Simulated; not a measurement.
# Neighbours in Mo, shell by shell

Mo, hexagonal, space group P6/mmm (No. 191), a = 2.742 Å and c = 2.501 Å. Cell and atoms were relaxed with PBEsol.

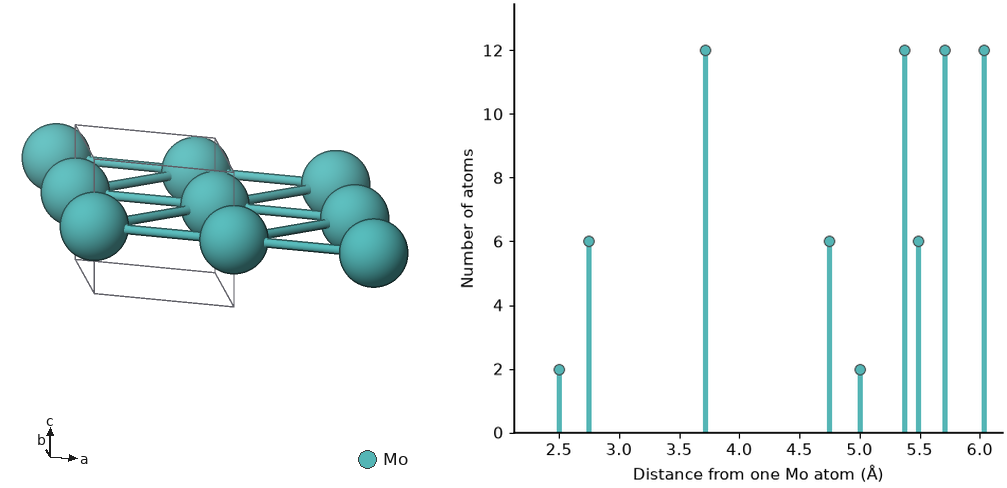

Counting outward from one Mo, the atoms come in shells: 2 Mo at 2.50 Å, 6 Mo at 2.74 Å, 12 Mo at 3.71 Å and 6 Mo at 4.75 Å. These are the distances at which a pair distribution function of the crystal peaks.

| distance (Å) | element | atoms |
| --- | --- | --- |
| 2.501 | Mo | 2 |
| 2.742 | Mo | 6 |
| 3.712 | Mo | 12 |
| 4.750 | Mo | 6 |
| 5.003 | Mo | 2 |
| 5.368 | Mo | 12 |
| 5.485 | Mo | 6 |
| 5.705 | Mo | 12 |
| 6.028 | Mo | 12 |

This is not the usual form of Mo, which has the space group Im3̄m.

The run (cell relaxation, PBEsol, Mo, 1 atom, k-mesh 18×18×14, cutoff 1088.5 eV) took 17 s on 4 threads of Arm Neoverse V2, shared host.
